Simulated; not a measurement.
# Li3Sb: bonding charge in real space, part 2 of 2

For Li3Sb at its listed geometry, this session asks how the density differs from that of free atoms, which states sit where, how expansion changes the bonding charge, how the functional moves the density, where a hole goes and where an added electron goes.

DFT PBE, scalar-relativistic, plane waves, PAW. Earlier steps stand in the parts before.

### 7 Removing 0.5 electron a cell

A uniform background keeps the cell neutral, and the atoms stay fixed.

input.yaml

```yaml
crystal:
  lattice:
    - [0.0, 3.2865, 3.2865]
    - [3.2865, 0.0, 3.2865]
    - [3.2865, 3.2865, 0.0]
  atoms:
    - { symbol: Li, position: [0.25, 0.25, 0.25] }
    - { symbol: Li, position: [0.75, 0.75, 0.75] }
    - { symbol: Li, position: [0.5, 0.5, 0.5] }
    - { symbol: Sb, position: [0.0, 0.0, 0.0] }
total_charge: 0.5
basis:
  ecutwfc: 420
  fft_grid_basis: typed
kpoints:
  mp_grid: { grid: [10, 10, 10] }
hamiltonian:
  xc: pbe
  pseudopotentials: { kind: paw }
scf:
  occupations: { method: gaussian, width: 0.05 }
output:
  forces: true
  stress: true
  eigenvalues: true
  bader: true
  write_density: true
  volumetric_format: npy
```

Launch:

```sh
$ dft run input.yaml --threads 1 --pin off --max-ram 2560MiB --backend cpu --events-out ev --progress --plain --runs-dir out
```

The program printed, cut to the lines that bear on the results:

```text
Warning: RAYON_NUM_THREADS=1 ignored (pool sized by the plan → 1); use --threads N
[...]
Pseudopotentials: kind: paw
Pseudopotential: Li, paw, valence charge 3, recommended cutoff 420 eV (normal), Li.paw
Pseudopotential: Sb, paw, valence charge 15, recommended cutoff 420 eV (normal), Sb.paw
Functional definition: PBE
[...]
Crystal: 4 atoms, lattice volume = 70.996 Å³
Basis set: ecut = 420 eV, 1411 PW (Γ), exchange–correlation on 64×64×64 points (8 copies of the dense FFT grid, shifted against one another)
Bands: 16, of which v1, the nominal top of the filled ones, is band 12 counted from 1 (11 counted from 0)
Symmetry: 48 space group operations
Space group: Fm-3m (ITA 225), of the structure as read, at distance tolerance 4.1e-5 Å
k-points: 47 of 1000
[...]
SCF iter   1: F=—  HF=-7104.130903 eV  |F-HF|=—  |Δ(HF+E_count)|=         —  Δρ=3.73e-2  dr2=9.98e-1  ethr=1.77e-3  ⟨swp⟩=6.1  Hψ=3908  notcnv=0
[...]
Entropy (-TS):   -0.001969 eV (-0.492 meV/atom)
Fermi energy:    4.822960 eV
[...]
--- Forces (eV/Å), atoms counted from 1 ---
  atom   1  Li     0.00000000     0.00000000     0.00000000
  atom   2  Li     0.00000000     0.00000000    -0.00000000
  atom   3  Li     0.00000000    -0.00000000    -0.00000000
  atom   4  Sb    -0.00000000     0.00000000    -0.00000000
[...]
--- Stress (GPa, compression-positive) ---
        5.159757       0.000000       0.000000
       -0.000000       5.159757       0.000000
        0.000000       0.000000       5.159757
  P = ⅓ Tr σ = 5.1598 GPa (51.598 kbar)
--- Band table (eV; the first three rows and the last of 47) ---
  k-point 0: bands = ["-41.1772", "-40.4140", "-40.4058", "-22.6907", "-22.6907", "-22.6907", "-22.6796", "-22.6796", "-3.8527", "5.4438", "5.4438", "5.4438", "7.8087", "8.6230", "8.6231", "8.6231"]
[...]
--- Bader charges: 4 sites ---
  site symbol  charge [e]  shift [e]
     0     Li      0.8402     0.0005
     1     Li      0.8402     0.0005
     2     Li      0.8627     0.0001
     3     Sb     -2.0431     0.0011
  estimated error of the sums over rays = 1.4e-4 e
```

Run time: 38 s. Hardware: 1 thread of Arm Neoverse N1, shared host; peak memory 0.34 GiB.

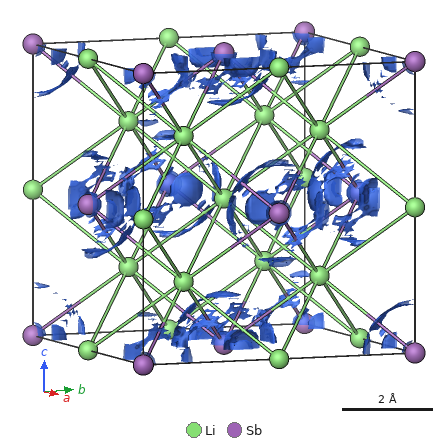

Where the hole sits when 0.5 electron is taken from the 4-atom cell (uniform compensating background, atoms fixed); the change of density for each carrier, counted positive where the carrier is: blue surfaces at +0.03 (nothing reaches −0.03) 1/Å³, in the conventional cell seen slightly off an axis.

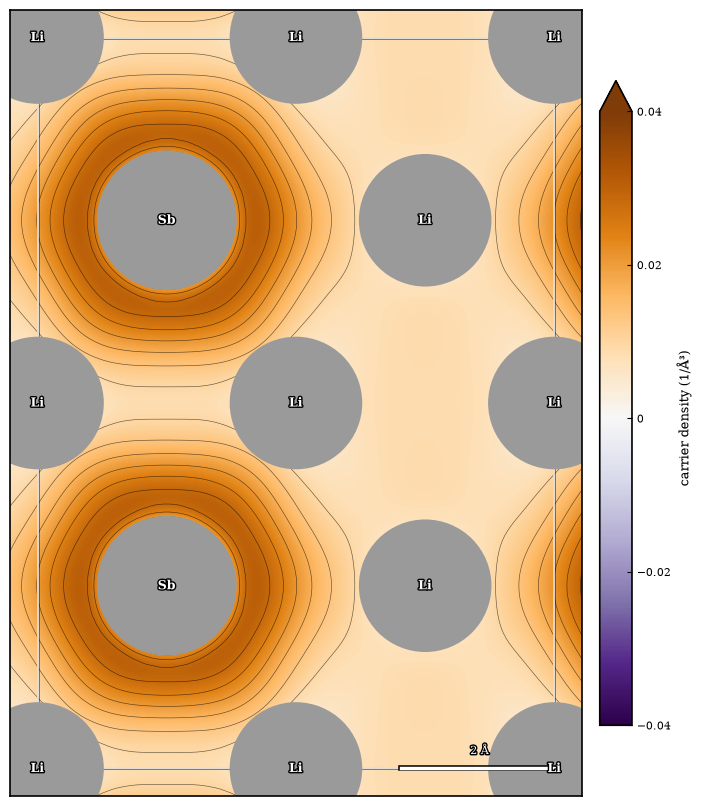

The same field as a map on the (101) plane of the conventional cell, with grey discs over the atomic cores.

**On which atoms does the carrier sit?**

- In space (atomic cells sized by Bader volumes, not orbital character) the change of density that the hole brings, screening included, divides as Sb about 90 % and Li about 10 %; this need not match the band edge's orbital character.
- Outside the cores it is densest 1.1 Å from an Sb nucleus.
- There is almost no counter-flow of charge.

### 8 Adding 0.5 electron a cell

A uniform background keeps the cell neutral, and the atoms stay fixed.

input.yaml

```yaml
crystal:
  lattice:
    - [0.0, 3.2865, 3.2865]
    - [3.2865, 0.0, 3.2865]
    - [3.2865, 3.2865, 0.0]
  atoms:
    - { symbol: Li, position: [0.25, 0.25, 0.25] }
    - { symbol: Li, position: [0.75, 0.75, 0.75] }
    - { symbol: Li, position: [0.5, 0.5, 0.5] }
    - { symbol: Sb, position: [0.0, 0.0, 0.0] }
total_charge: -0.5
basis:
  ecutwfc: 420
  fft_grid_basis: typed
kpoints:
  mp_grid: { grid: [10, 10, 10] }
hamiltonian:
  xc: pbe
  pseudopotentials: { kind: paw }
scf:
  occupations: { method: gaussian, width: 0.05 }
output:
  forces: true
  stress: true
  eigenvalues: true
  bader: true
  write_density: true
  volumetric_format: npy
```

Launch:

```sh
$ dft run input.yaml --threads 1 --pin off --max-ram 2560MiB --backend cpu --events-out ev --progress --plain --runs-dir out
```

The program printed, cut to the lines that bear on the results:

```text
Warning: RAYON_NUM_THREADS=1 ignored (pool sized by the plan → 1); use --threads N
[...]
[... 4 set-up lines as earlier in the session ...]
[...]
Crystal: 4 atoms, lattice volume = 70.996 Å³
Basis set: ecut = 420 eV, 1411 PW (Γ), exchange–correlation on 64×64×64 points (8 copies of the dense FFT grid, shifted against one another)
Bands: 17, of which v1, the nominal top of the filled ones, is band 12 counted from 1 (11 counted from 0)
[... 2 set-up lines as earlier in the session ...]
k-points: 47 of 1000
[...]
SCF iter   1: F=—  HF=-7098.552831 eV  |F-HF|=—  |Δ(HF+E_count)|=         —  Δρ=4.39e-2  dr2=2.11e0  ethr=1.77e-3  ⟨swp⟩=6.0  Hψ=4328  notcnv=0
[...]
Fermi energy:    7.133536 eV
[...]
--- Forces (eV/Å), atoms counted from 1 ---
  atom   1  Li     0.00000000     0.00000000    -0.00000000
  atom   2  Li     0.00000000    -0.00000000     0.00000000
  atom   3  Li     0.00000000    -0.00000000     0.00000000
  atom   4  Sb    -0.00000000     0.00000000     0.00000000
[...]
--- Stress (GPa, compression-positive) ---
       -4.507497       0.000000      -0.000000
        0.000000      -4.507497       0.000000
        0.000000      -0.000000      -4.507497
  P = ⅓ Tr σ = -4.5075 GPa (-45.075 kbar)
--- Band table (eV; the first three rows and the last of 47) ---
  k-point 0: bands = ["-41.0209", "-40.7737", "-40.7665", "-22.6155", "-22.6155", "-22.6155", "-22.6003", "-22.6003", "-3.9993", "5.2691", "5.2691", "5.2691", "7.4834", "8.2203", "8.2203", "8.2203", "10.2623"]
[...]
--- Bader charges: 4 sites ---
  site symbol  charge [e]  shift [e]
     0     Li      0.8191     0.0005
     1     Li      0.8191     0.0005
     2     Li      0.8120     0.0002
     3     Sb     -2.9502     0.0013
  estimated error of the sums over rays = 1.1e-4 e
```

It took 33 s on 1 thread of Arm Neoverse N1, shared host; peak memory 0.34 GiB.

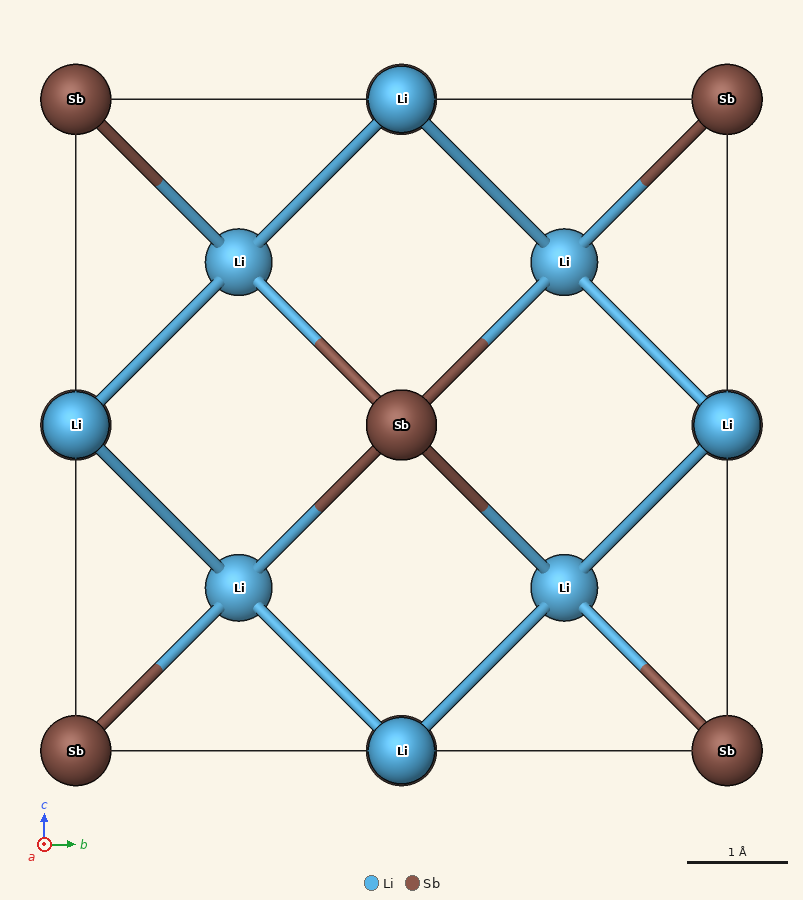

Where the extra electron sits when 0.5 electron is added to the 4-atom cell (uniform compensating background, atoms fixed); the change of density for each carrier, counted positive where the carrier is: orange surfaces at +0.03 (nothing reaches −0.03) 1/Å³, in the conventional cell seen along the a axis.

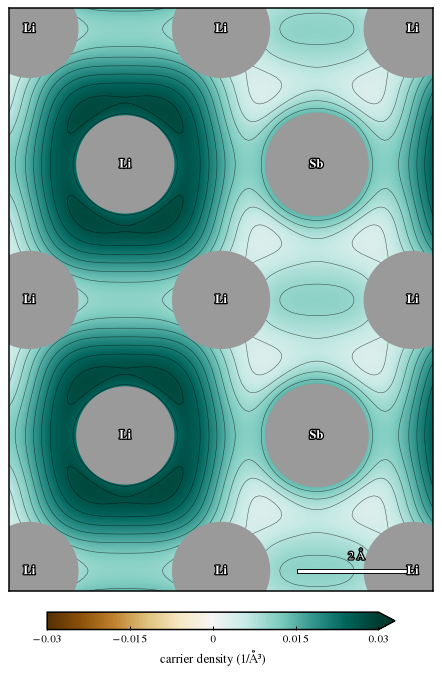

Also shown: a map on the (110) plane of the conventional cell, with grey discs over the atomic cores.

**On which atoms does the carrier sit?**

In space (atomic cells sized by Bader volumes, not orbital character) the change of density that the added electron brings, screening included, divides as Sb about 85 % and Li about 15 %; this need not match the band edge's orbital character.
Outside the cores it is densest 1.2 Å from a Li nucleus.
There is almost no counter-flow of charge.

### 9 Results

What follows sums up all 2 parts.

```
                         quantity                                                       value
                  gap on the mesh                                                     0.71 eV
                         pressure                                                    -0.3 GPa
                    Bader charges                               Li +0.83 to +0.85, Sb -2.52 e
      the top of the valence band                                           Sb 5p (over 95 %)
the bottom of the conduction band                                                Li 2s (85 %)
                  at 112 % volume  -3.2 GPa, gap 0.66 eV, Bader Li +0.84 to +0.86, Sb -2.54 e
                      with PBEsol                    gap 0.71 eV, -1.2 GPa, 38 s against 40 s
```

In words: Li–Li goes from 2.85 to 2.96 Å with the volume, and the deformation density at its midpoint from −0.02 to −0.01 e/Å³. PBEsol has more density at the edge of the Sb core regions (up to 0.004 e/Å³) and less 1.4 Å from a Li nucleus (by 0.0007 e/Å³). In space (atomic cells sized by Bader volumes, not orbital character) the change of density that the hole brings, screening included, divides as Sb about 90 % and Li about 10 %; this need not match the band edge's orbital character. In space (atomic cells sized by Bader volumes, not orbital character) the change of density that the added electron brings, screening included, divides as Sb about 85 % and Li about 15 %; this need not match the band edge's orbital character. Spin-orbit coupling is left out, which matters for the bands of Sb.

These are semilocal Kohn-Sham gaps, which aren't the measured quantity. Such gaps usually fall short of the measured ones; spin-orbit coupling, left out here, narrows gaps with Sb, so the two errors partly cancel.
